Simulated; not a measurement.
# Ti2Ag: which structure is lowest, part 2 of 3

Aim: relax 2 candidate structures of Ti2Ag by the same steps and rank them by energy.

DFT PBE, scalar-relativistic, plane waves, PAW. Earlier steps stand in the parts before.

## 4. Changing settings: preconditioner kerker

input.yaml reads:

```yaml
crystal:
  lattice:
    - [-1.4706464219, 1.4706464219, 6.0250920843]
    - [1.4706464219, -1.4706464219, 6.0250920843]
    - [1.4706464219, 1.4706464219, -6.0250920843]
  atoms:
    - { symbol: Ti, position: [0.3275898326, 0.3275898326, 0.0] }
    - { symbol: Ti, position: [0.6724101674, 0.6724101674, 0.0] }
    - { symbol: Ag, position: [0.0, 0.0, 0.0] }
basis:
  ecutwfc: 420
kpoints:
  mp_grid: { grid: [22, 22, 22] }
hamiltonian:
  xc: pbe
scf:
  occupations: { method: gaussian, width: 0.1 }
  mixing: { preconditioner: kerker }
output:
  forces: true
  eigenvalues: true
  stress: true
```

The run is started by

```
$ dft run input.yaml --threads 1 --pin off --max-ram 2560MiB --backend cpu --events-out ev --progress --plain --runs-dir out
```

The program printed, cut to the lines that bear on the results:

```text
Warning: RAYON_NUM_THREADS=1 ignored (pool sized by the plan → 1); use --threads N
[...]
Pseudopotentials: kind: paw
Pseudopotential: Ti, paw, valence charge 12, recommended cutoff 420 eV (normal), Ti.paw
Pseudopotential: Ag, paw, valence charge 19, recommended cutoff 420 eV (normal), Ag.paw
Functional definition: PBE
[...]
Crystal: 3 atoms, lattice volume = 52.124 Å³
[...]
Fermi energy:    14.739044 eV
[...]
--- Forces (eV/Å), atoms counted from 1 ---
  atom   1  Ti     0.00000000     0.00000000     0.00002120
  atom   2  Ti     0.00000000    -0.00000000    -0.00002120
  atom   3  Ag     0.00000000    -0.00000000     0.00000000
[...]
--- Stress (GPa, compression-positive) ---
       -0.004490       0.000000      -0.000000
        0.000000      -0.004490      -0.000000
       -0.000000       0.000000       0.000898
  P = ⅓ Tr σ = -0.0027 GPa (-0.027 kbar)
--- Band table (eV; the first three rows and the last of 834) ---
[... band rows left out ...]
[...]
```

It took 35 s on 1 thread of Intel Xeon Platinum 8488C (Sapphire Rapids), shared host; peak memory 1 GiB.

| run | ending | energy change | pressure (GPa) | gap (eV) | force (eV/Å) | cycles | time |
| --- | --- | --- | --- | --- | --- | --- | --- |
| step 3 | converged | 0 | 0.0 | 0.00 | 0.00 | - | 4.8 min |
| variant | converged | 0.0 meV/atom | 0.0 | 0.00 | 0.00 | 7 | 35 s |

With the changed mixing the energy agrees within 0.5 meV/atom.

## 5. Candidate B: fluorite type (Fm-3m, No. 225)

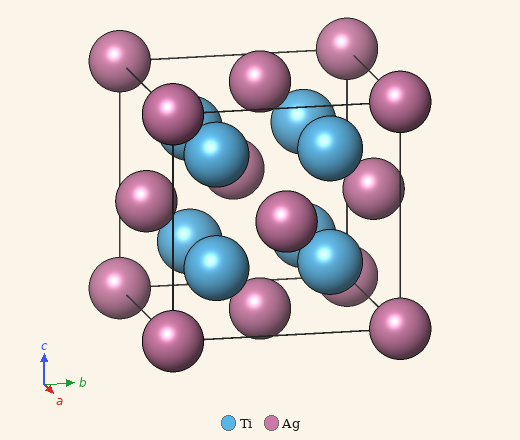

The start of candidate B, seen slightly off an axis (titanium blue, silver pink); 1×1×1 cells, with atoms on the faces drawn twice.

```cif
data_structure
_symmetry_space_group_name_H-M 'Fm-3m'
_symmetry_Int_Tables_number 225
_cell_length_a 5.8788
_cell_length_b 5.8788
_cell_length_c 5.8788
_cell_angle_alpha 90.000
_cell_angle_beta 90.000
_cell_angle_gamma 90.000
_cell_volume 203.18
loop_
_atom_site_label
_atom_site_type_symbol
_atom_site_symmetry_multiplicity
_atom_site_Wyckoff_symbol
_atom_site_fract_x
_atom_site_fract_y
_atom_site_fract_z
_atom_site_occupancy
Ti1 Ti 8 c 0.25000 0.75000 0.75000 1
Ag1 Ag 4 a 0.00000 0.00000 0.00000 1
```

## 6. Probe: one point at the start (candidate B)

input.yaml reads:

```yaml
crystal:
  lattice:
    - [0.0, 2.939413907, 2.939413907]
    - [2.939413907, 0.0, 2.939413907]
    - [2.939413907, 2.939413907, 0.0]
  atoms:
    - { symbol: Ti, position: [0.25, 0.25, 0.25] }
    - { symbol: Ti, position: [0.75, 0.75, 0.75] }
    - { symbol: Ag, position: [0.0, 0.0, 0.0] }
basis:
  ecutwfc: 420
kpoints:
  mp_grid: { grid: [6, 6, 6] }
hamiltonian:
  xc: pbe
scf:
  occupations: { method: gaussian, width: 0.1 }
  lower_state_search: "off"
output:
  forces: true
  stress: true
  eigenvalues: true
```

The run is started by

```
$ dft run input.yaml --threads 1 --pin off --max-ram 2560MiB --backend cpu --events-out ev --progress --plain --runs-dir out
```

The program printed, cut to the lines that bear on the results:

```text
Warning: RAYON_NUM_THREADS=1 ignored (pool sized by the plan → 1); use --threads N
[...]
[... 4 set-up lines as earlier in the session ...]
[...]
Crystal: 3 atoms, lattice volume = 50.794 Å³
[...]
Fermi energy:    15.285612 eV
[...]
--- Forces (eV/Å), atoms counted from 1 ---
  atom   1  Ti     0.00000000     0.00000000     0.00000000
  atom   2  Ti     0.00000000     0.00000000     0.00000000
  atom   3  Ag    -0.00000000     0.00000000    -0.00000000
[...]
--- Stress (GPa, compression-positive) ---
       25.657302       0.000000       0.000000
        0.000000      25.657302      -0.000000
        0.000000      -0.000000      25.657302
  P = ⅓ Tr σ = 25.6573 GPa (256.573 kbar)
--- Band table (eV; the first three rows and the last of 16) ---
[... band rows left out ...]
[...]
```

Run time: 1.2 s. Hardware: 1 thread of Intel Xeon Platinum 8488C (Sapphire Rapids), shared host; peak memory 0.36 GiB.

The probe gives pressure 25.7 GPa, largest force 0.00 eV/Å, gap on this mesh none (metal). Stress or forces are large, so a loose relaxation on a coarse mesh comes first.

## 7. Rough relaxation on the coarse mesh (candidate B)

Edit input.yaml of step 6 so:

```diff
@@ -22 +22,6 @@
   eigenvalues: true
+relax:
+  adjacent_minimum: "off"
+  f_tol: 0.04
+  max_steps: 70
+  cell: { stress_tol: 0.4 }
```

The run is started by

```
$ dft run input.yaml --threads 1 --pin off --max-ram 2560MiB --backend cpu --events-out ev --progress --plain --runs-dir out
```

The program printed:

```text
Warning: RAYON_NUM_THREADS=1 ignored (pool sized by the plan → 1); use --threads N
[... 9 set-up lines as earlier in the session ...]
Crystal: 3 atoms, lattice volume = 50.794 Å³
Basis set: ecut = 420 eV, 965 PW (Γ), exchange–correlation on 60×60×60 points (8 copies of the dense FFT grid, shifted against one another)
Bands: 26, of which v1, the nominal top of the filled ones, is band 22 counted from 1 (21 counted from 0)
Symmetry: 48 space group operations
Space group: Fm-3m (ITA 225), of the structure as read, at distance tolerance 3.7e-5 Å
k-points: 16 of 216
[... 8 set-up lines as earlier in the session ...]
SCF iter   1: F=—  HF=-12587.331259 eV  |F-HF|=—  |Δ(HF+E_count)|=         —  Δρ=5.44e-3  dr2=2.59e-2  ethr=1.77e-3  ⟨swp⟩=3.7  Hψ=1374  notcnv=0
preconditioner: auto → Kerker (q_TF=auto, 2.654 Å⁻¹)  [metal: Δε(μ)=0.051 eV  Ē_g=5.281 eV  σ=0.100 eV  W_gap=0.27  n_scr=14 (ndim 8)  ℏωp=22.7 eV  f_vac=0.000  D(μ)=5.06/eV (n_scr^D=58)]
SCF iter   2: F=—  HF=-12587.327419 eV  |F-HF|=—  |Δ(HF+E_count)|=   3.84e-3  Δρ=3.09e-3  dr2=9.86e-3  ethr=6.03e-5  ⟨swp⟩=1.9  Hψ=584  notcnv=0
SCF iter   3: F=—  HF=-12587.324923 eV  |F-HF|=—  |Δ(HF+E_count)|=   2.50e-3  Δρ=1.10e-3  dr2=1.52e-3  ethr=2.29e-5  ⟨swp⟩=2.0  Hψ=479  notcnv=0
SCF iter   4: F=—  HF=-12587.324522 eV  |F-HF|=—  |Δ(HF+E_count)|=   4.01e-4  Δρ=3.95e-4  dr2=8.85e-5  ethr=3.52e-6  ⟨swp⟩=2.0  Hψ=549  notcnv=0
SCF iter   5: F=—  HF=-12587.324519 eV  |F-HF|=—  |Δ(HF+E_count)|=   3.11e-6  Δρ=1.27e-4  dr2=5.61e-6  ethr=2.06e-7  ⟨swp⟩=2.0  Hψ=553  notcnv=0
SCF iter   6: F=—  HF=-12587.324520 eV  |F-HF|=—  |Δ(HF+E_count)|=   7.39e-7  Δρ=3.98e-5  dr2=6.81e-7  ethr=1.31e-8  ⟨swp⟩=2.0  Hψ=663  notcnv=0
SCF iter   7: F=-12587.324520 eV  HF=-12587.324520 eV  |F-HF|=1.50e-8  |Δ(HF+E_count)|=   2.01e-7  Δρ=1.18e-5  dr2=5.62e-8  ethr=2.33e-10  ⟨swp⟩=5.2  Hψ=1617  notcnv=0
SCF 1 converged in 7 iterations: F = -12587.324520 eV  dr2 = 5.62e-8
relax step   1: F+E_penalty+E_count = -12587.32452013 eV  Δ(F+E_penalty+E_count) = +0.000e0 eV  max|allowed force component| = 7.324e-18 eV/Å  Δτ_max = 0.0000 Å  P = +25.657 GPa  Ω = 50.794 Å³  (7 SCF iters, dr2 threshold 1.00e-7 eV, accepted)
Crystal: 3 atoms, lattice volume = 58.591 Å³
Basis set: ecut = 420 eV, 1139 PW (Γ), exchange–correlation on 60×60×60 points (8 copies of the dense FFT grid, shifted against one another)
[... 2 set-up lines as earlier in the session ...]
iter 1 solved again at ethr=1.58e-3 eV; its pass at ethr=3.10e-3 eV (dr2=6.79e-1 eV) is discarded
SCF iter   1: F=—  HF=-12588.143748 eV  |F-HF|=—  |Δ(HF+E_count)|=         —  Δρ=2.60e-2  dr2=6.82e-1  ethr=1.58e-3  ⟨swp⟩=1.0  Hψ=2257  notcnv=0
preconditioner: auto → none  [insulator: Δε(μ)=0.103 eV  Ē_g=5.200 eV  σ=0.100 eV  W_gap=0.53  n_scr=14 (ndim 8)  ℏωp=21.1 eV  f_vac=0.000  D(μ)=5.30/eV (n_scr^D=58)  ε∞_Penn≈17.5]
SCF iter   2: F=—  HF=-12588.009590 eV  |F-HF|=—  |Δ(HF+E_count)|=   1.34e-1  Δρ=1.28e-2  dr2=6.88e-2  ethr=1.58e-3  ⟨swp⟩=2.2  Hψ=644  notcnv=0
SCF iter   3: F=—  HF=-12587.994446 eV  |F-HF|=—  |Δ(HF+E_count)|=   1.51e-2  Δρ=2.93e-3  dr2=3.86e-3  ethr=1.60e-4  ⟨swp⟩=2.0  Hψ=678  notcnv=0
SCF iter   4: F=—  HF=-12587.993691 eV  |F-HF|=—  |Δ(HF+E_count)|=   7.55e-4  Δρ=6.62e-4  dr2=1.59e-4  ethr=8.97e-6  ⟨swp⟩=2.1  Hψ=748  notcnv=0
SCF iter   5: F=—  HF=-12587.993695 eV  |F-HF|=—  |Δ(HF+E_count)|=   3.24e-6  Δρ=1.30e-4  dr2=7.91e-6  ethr=3.71e-7  ⟨swp⟩=2.1  Hψ=623  notcnv=0
SCF iter   6: F=—  HF=-12587.993696 eV  |F-HF|=—  |Δ(HF+E_count)|=   1.91e-6  Δρ=3.39e-5  dr2=7.47e-7  ethr=1.84e-8  ⟨swp⟩=2.0  Hψ=564  notcnv=0
SCF iter   7: F=-12587.993696 eV  HF=-12587.993697 eV  |F-HF|=1.26e-8  |Δ(HF+E_count)|=   2.21e-8  Δρ=5.72e-6  dr2=1.94e-8  ethr=6.98e-10  ⟨swp⟩=5.4  Hψ=1768  notcnv=0
SCF 2 converged in 7 iterations: F = -12587.993696 eV  dr2 = 1.94e-8
relax step   2: F+E_penalty+E_count = -12587.99369650 eV  Δ(F+E_penalty+E_count) = -6.692e-1 eV  max|allowed force component| = 9.252e-18 eV/Å  Δτ_max = 0.0000 Å  P = +4.293 GPa  Ω = 58.591 Å³  energy of the carried Pulay correction = -1.888e-3 eV  (7 SCF iters, dr2 threshold 3.00e-7 eV, accepted)
Crystal: 3 atoms, lattice volume = 60.453 Å³
Basis set: ecut = 420 eV, 1243 PW (Γ), exchange–correlation on 60×60×60 points (8 copies of the dense FFT grid, shifted against one another)
iter 1 solved again at ethr=6.91e-5 eV; its pass at ethr=3.10e-3 eV (dr2=2.97e-2 eV) is discarded
SCF iter   1: F=—  HF=-12588.029581 eV  |F-HF|=—  |Δ(HF+E_count)|=         —  Δρ=5.48e-3  dr2=3.02e-2  ethr=6.91e-5  ⟨swp⟩=1.0  Hψ=2169  notcnv=0
preconditioner: auto → Kerker (q_TF=auto, 2.578 Å⁻¹)  [metal: Δε(μ)=0.090 eV  Ē_g=4.705 eV  σ=0.100 eV  W_gap=0.46  n_scr=14 (ndim 8)  ℏωp=20.8 eV  f_vac=0.000  D(μ)=5.75/eV (n_scr^D=64)]
SCF iter   2: F=—  HF=-12588.024215 eV  |F-HF|=—  |Δ(HF+E_count)|=   5.37e-3  Δρ=1.87e-3  dr2=3.84e-3  ethr=6.91e-5  ⟨swp⟩=2.0  Hψ=489  notcnv=0
SCF iter   3: F=—  HF=-12588.023366 eV  |F-HF|=—  |Δ(HF+E_count)|=   8.49e-4  Δρ=7.69e-4  dr2=4.37e-4  ethr=8.92e-6  ⟨swp⟩=2.0  Hψ=528  notcnv=0
SCF iter   4: F=—  HF=-12588.023249 eV  |F-HF|=—  |Δ(HF+E_count)|=   1.18e-4  Δρ=1.12e-4  dr2=6.19e-6  ethr=1.02e-6  ⟨swp⟩=2.0  Hψ=559  notcnv=0
SCF iter   5: F=—  HF=-12588.023255 eV  |F-HF|=—  |Δ(HF+E_count)|=   6.71e-6  Δρ=3.16e-5  dr2=7.25e-7  ethr=1.44e-8  ⟨swp⟩=2.0  Hψ=760  notcnv=0
SCF iter   6: F=-12588.023255 eV  HF=-12588.023255 eV  |F-HF|=4.19e-8  |Δ(HF+E_count)|=   9.11e-8  Δρ=1.04e-5  dr2=9.06e-8  ethr=6.98e-10  ⟨swp⟩=5.5  Hψ=1720  notcnv=0
SCF 3 converged in 6 iterations: F = -12588.023255 eV  dr2 = 9.06e-8
relax step   3: F+E_penalty+E_count = -12588.02325509 eV  Δ(F+E_penalty+E_count) = -2.956e-2 eV  max|allowed force component| = 3.547e-17 eV/Å  Δτ_max = 0.0000 Å  P = +0.948 GPa  Ω = 60.453 Å³  energy of the carried Pulay correction = -2.300e-3 eV  (6 SCF iters, dr2 threshold 3.00e-7 eV, accepted)
Crystal: 3 atoms, lattice volume = 61.051 Å³
iter 1 solved again at ethr=6.31e-6 eV; its pass at ethr=3.10e-3 eV (dr2=2.71e-3 eV) is discarded
SCF iter   1: F=—  HF=-12588.025455 eV  |F-HF|=—  |Δ(HF+E_count)|=         —  Δρ=1.72e-3  dr2=2.98e-3  ethr=6.31e-6  ⟨swp⟩=2.0  Hψ=2150  notcnv=0
preconditioner: auto → Kerker (q_TF=auto, 2.573 Å⁻¹)  [metal: Δε(μ)=0.085 eV  Ē_g=4.606 eV  σ=0.100 eV  W_gap=0.43  n_scr=14 (ndim 8)  ℏωp=20.7 eV  f_vac=0.000  D(μ)=5.94/eV (n_scr^D=64)]
SCF iter   2: F=—  HF=-12588.024937 eV  |F-HF|=—  |Δ(HF+E_count)|=   5.18e-4  Δρ=5.75e-4  dr2=3.66e-4  ethr=6.31e-6  ⟨swp⟩=2.0  Hψ=495  notcnv=0
SCF iter   3: F=—  HF=-12588.024849 eV  |F-HF|=—  |Δ(HF+E_count)|=   8.82e-5  Δρ=2.38e-4  dr2=4.63e-5  ethr=8.51e-7  ⟨swp⟩=2.0  Hψ=503  notcnv=0
SCF iter   4: F=—  HF=-12588.024831 eV  |F-HF|=—  |Δ(HF+E_count)|=   1.76e-5  Δρ=4.03e-5  dr2=8.35e-7  ethr=1.08e-7  ⟨swp⟩=2.0  Hψ=559  notcnv=0
iter 5 did not close the SCF: its close was put off for the readings that it lacked (scf_convergence_deferred on its scf_iter line)
SCF iter   5: F=-12588.024831 eV  HF=-12588.024831 eV  |F-HF|=7.25e-8  |Δ(HF+E_count)|=   1.09e-7  Δρ=1.06e-5  dr2=1.01e-7  ethr=1.94e-9  ⟨swp⟩=2.0  Hψ=758  notcnv=0
SCF iter   6: F=-12588.024831 eV  HF=-12588.024831 eV  |F-HF|=9.39e-9  |Δ(HF+E_count)|=   1.33e-8  Δρ=3.97e-6  dr2=1.25e-8  ethr=2.34e-10  ⟨swp⟩=2.1  Hψ=1392  notcnv=0
SCF 4 converged in 6 iterations: F = -12588.024831 eV  dr2 = 1.25e-8
relax step   4: F+E_penalty+E_count = -12588.02483122 eV  Δ(F+E_penalty+E_count) = -1.576e-3 eV  max|allowed force component| = 3.662e-17 eV/Å  Δτ_max = 0.0000 Å  P = -0.026 GPa  Ω = 61.051 Å³  energy of the carried Pulay correction = -2.430e-3 eV  (6 SCF iters, dr2 threshold 3.00e-7 eV, accepted)
[... 1 set-up line as earlier in the session ...]
iter 1 solved again at ethr=6.80e-8 eV; its pass at ethr=3.10e-3 eV (dr2=2.92e-5 eV) is discarded
SCF iter   1: F=—  HF=-12588.028441 eV  |F-HF|=—  |Δ(HF+E_count)|=         —  Δρ=6.29e-4  dr2=1.03e-5  ethr=6.80e-8  ⟨swp⟩=3.0  Hψ=2514  notcnv=0
preconditioner: auto → Kerker (q_TF=auto, 2.573 Å⁻¹)  [metal: Δε(μ)=0.082 eV  Ē_g=4.578 eV  σ=0.100 eV  W_gap=0.42  n_scr=14 (ndim 8)  ℏωp=20.7 eV  f_vac=0.000  D(μ)=5.99/eV (n_scr^D=64)]
SCF iter   2: F=—  HF=-12588.029091 eV  |F-HF|=—  |Δ(HF+E_count)|=   6.49e-4  Δρ=3.25e-4  dr2=4.45e-6  ethr=2.40e-8  ⟨swp⟩=2.0  Hψ=751  notcnv=0
SCF iter   3: F=—  HF=-12588.029317 eV  |F-HF|=—  |Δ(HF+E_count)|=   2.26e-4  Δρ=3.91e-5  dr2=7.28e-8  ethr=1.04e-8  ⟨swp⟩=2.1  Hψ=531  notcnv=0
SCF iter   4: F=—  HF=-12588.029326 eV  |F-HF|=—  |Δ(HF+E_count)|=   9.67e-6  Δρ=2.75e-6  dr2=1.55e-9  ethr=1.69e-10  ⟨swp⟩=2.0  Hψ=765  notcnv=0
iter 5 did not close the SCF: its close was put off for the readings that it lacked (scf_convergence_deferred on its scf_iter line)
SCF iter   5: F=-12588.029326 eV  HF=-12588.029326 eV  |F-HF|=2.18e-11  |Δ(HF+E_count)|=   1.00e-8  Δρ=9.49e-7  dr2=5.02e-10  ethr=3.61e-12  ⟨swp⟩=2.0  Hψ=769  notcnv=0
SCF iter   6: F=-12588.029326 eV  HF=-12588.029326 eV  |F-HF|=4.73e-11  |Δ(HF+E_count)|=  2.62e-10  Δρ=3.20e-7  dr2=3.23e-11  ethr=1.17e-12  ⟨swp⟩=1.8  Hψ=1349  notcnv=0
SCF 5 converged in 6 iterations: F = -12588.029326 eV  dr2 = 3.23e-11
relax step   5: F+E_penalty+E_count = -12588.02932625 eV  Δ(F+E_penalty+E_count) = -4.495e-3 eV  max|allowed force component| = 2.891e-17 eV/Å  Δτ_max = 0.0000 Å  P = +0.154 GPa  Ω = 61.051 Å³  stress off target by 1.54e-1 GPa  SCF on the basis re-selected at this cell (its energy is not comparable with the rows above)  (6 SCF iters)
basis re-selected at this cell: Δ(F+E_penalty+E_count) = -4.495e-3 eV, ΔP = +0.181 GPa vs the last step (what re-selecting the basis moved, of the pressure what is left beyond the Pulay correction that the steps carried, after the strain that the cell walked since its last selection, with what the two solves' SCF thresholds leave and, on support functions, any second-order correction that the steps lacked; it is no measure of the basis error at this ecutwfc). This SCF's stress stands 1.54e-1 GPa from its target on what of the cell is left free (relax.cell.stress_tol is 4.00e-1 GPa) and its largest allowed force component is 2.89e-17 eV/Å (relax.f_tol is 4.00e-2 eV/Å): within both
SCF converged after 6 iterations
Free energy (F): -12588.029326 eV
Harris-Foulkes:  -12588.029326 eV  (|F-HF|=4.73e-11)
Internal energy: -12587.999395 eV  (E = F + TS)
E sigma→0 (E₀):  -12588.014361 eV
Entropy (-TS):   -0.029931 eV (-9.977 meV/atom)
Fermi energy:    12.134889 eV
--- Per-component energies (eV) ---
  E_band       = -703.493010
  E_kinetic    = 1067.358662
  E_local      = -4850.446520  (includes V_loc(G=0)·N_el)
  E_nonlocal   = 93.146933
  E_hartree    = 2105.725100
  E_xc         = -379.013026
  E_vxc        = -477.761001  (∫ρ·V_xc dr)
  E_paw        = -5993.330376  (= ΣΔE_a)
  E_vpaw       = -747.241660  (= ΣTr[D̂ρ^β])
  E_aug_tail   = 0.000514  (compensation charges beyond the density's cutoff)
  E_ewald      = -4631.440683
  E_smearing   = -0.029931  (= −TS)
  E_closure    = 0.000000  (closes the sum)
  Σ components = -12588.029326   (vs F -12588.029326, Δ=0.00e0)
--- Forces (eV/Å), atoms counted from 1 ---
  atom   1  Ti    -0.00000000     0.00000000     0.00000000
  atom   2  Ti     0.00000000     0.00000000    -0.00000000
  atom   3  Ag    -0.00000000     0.00000000    -0.00000000
  max |Σ_I F_I| component: 1.39e-17 eV/Å
--- Stress (GPa, compression-positive) ---
        0.154480      -0.000000      -0.000000
       -0.000000       0.154480      -0.000000
       -0.000000      -0.000000       0.154480
  P = ⅓ Tr σ = 0.1545 GPa (1.545 kbar)
--- Band table (eV; the first three rows and the last of 16) ---
  k-point 0: bands = ["-80.9709", "-45.0529", "-45.0029", "-44.4029", "-44.4029", "-44.4029", "-21.3520", "-21.3520", "-21.3520", "-21.2091", "-21.2091", "-21.2091", "5.7857", "6.5389", "6.5389", "6.5389", "6.5798", "6.5798", "11.0073", "11.0073", "11.0073", "12.0121", "12.0121", "14.3041", "14.3041", "14.3041"]
  k-point 1: bands = ["-80.9709", "-45.0522", "-45.0065", "-44.4029", "-44.4029", "-44.3998", "-21.3427", "-21.3427", "-21.3426", "-21.2215", "-21.2189", "-21.2189", "6.1206", "6.5338", "6.5344", "6.5344", "6.6129", "6.6129", "10.8369", "11.1687", "11.1687", "12.0898", "12.0898", "13.9820", "14.1302", "14.1302"]
  k-point 2: bands = ["-80.9709", "-45.0473", "-45.0171", "-44.4029", "-44.4029", "-44.3937", "-21.3183", "-21.3169", "-21.3169", "-21.2515", "-21.2455", "-21.2455", "6.3537", "6.5207", "6.5207", "6.6868", "6.6868", "7.2461", "10.2394", "11.5399", "11.5399", "12.3805", "12.3805", "13.4063", "13.5843", "13.5843"]
  k-point 15: bands = ["-80.9709", "-45.0436", "-45.0276", "-44.4031", "-44.3989", "-44.3906", "-21.3867", "-21.3724", "-21.3242", "-21.2395", "-21.1928", "-21.1842", "6.2971", "6.4691", "6.5349", "6.5929", "6.8750", "8.9570", "10.0108", "11.4608", "11.8179", "11.9534", "12.7173", "12.8796", "13.3469", "13.6953"]
--- Relaxed structure (4 steps of the walk, 4 accepted, 1 SCFs on fresh bases) ---
  F+E_penalty+E_count = -12588.02932625 eV   max|allowed force component| = 2.891e-17 eV/Å   (the final SCF, on the basis selected at the relaxed cell)
  cell:  # Å, volume = 61.0505 Å³
    - [-3.0572231082110073e-34, 3.1252622257095837, 3.1252622257095837]
    - [3.1252622257095837, 1.0059378894041745e-33, 3.1252622257095837]
    - [3.1252622257095837, 3.1252622257095837, -8.061037786416851e-34]
  atoms:
    - { symbol: Ti, position: [0.24999999999999997, 0.24999999999999997, 0.24999999999999997] }
    - { symbol: Ti, position: [0.7499999999999999, 0.7499999999999999, 0.7499999999999999] }
    - { symbol: Ag, position: [-1.7153997757158528e-33, 1.7385517673838313e-33, 1.2970216379368828e-33] }
```

It took 6.5 s on 1 thread of Intel Xeon Platinum 8488C (Sapphire Rapids), shared host; peak memory 0.38 GiB.

The steps of the relaxation:

| step | energy from step 1 (eV/cell) | largest force component (eV/Å) | pressure (GPa) | volume (Å³) |
| --- | --- | --- | --- | --- |
| 1 | 0.0000 | 0.0000 | 25.66 | 50.79 |
| 2 | -0.6692 | 0.0000 | 4.29 | 58.59 |
| 3 | -0.6987 | 0.0000 | 0.95 | 60.45 |
| 4 | -0.7003 | 0.0000 | -0.03 | 61.05 |
| 5 | -0.7048 | 0.0000 | 0.15 | 61.05 |

Step 1 is the start. Step 5 repeats the geometry before it on a plane-wave basis chosen anew for that cell, so its energy need not be comparable with the rows above.

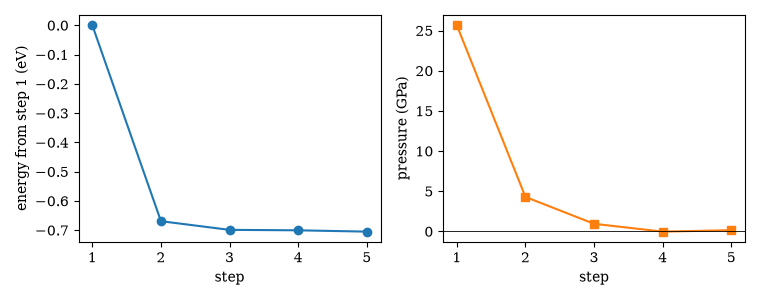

Energy and pressure along the relaxation.

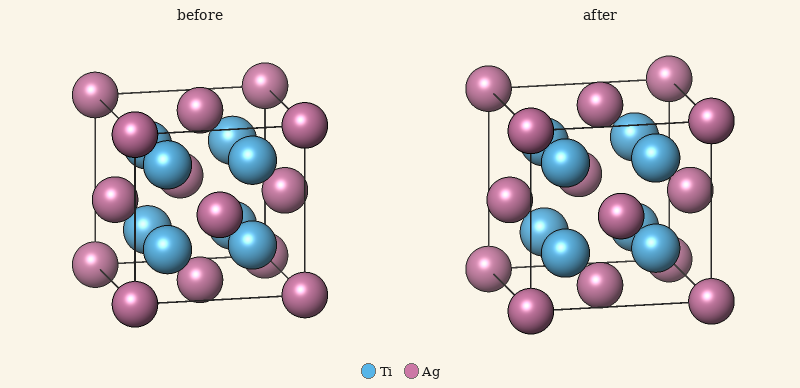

The structure before (left) and after (right) the relaxation, drawn at the same scale.

Lengths and angles in the start's conventional setting:

|  | before | after | change |
| --- | --- | --- | --- |
| a (Å) | 5.879 | 6.251 | +6.3 % |
| b (Å) | 5.879 | 6.251 | +6.3 % |
| c (Å) | 5.879 | 6.251 | +6.3 % |
| volume (Å³/atom) | 16.93 | 20.35 | +20.2 % |
| shortest distance (Å) | 2.546 | 2.707 | +6.3 % |
| space group (0.01 Å) | Fm-3m | Fm-3m | same |

The run keeps the 48 symmetry operations of the start, so it could not have lowered the symmetry.

(Continued in part 3 of 3.)
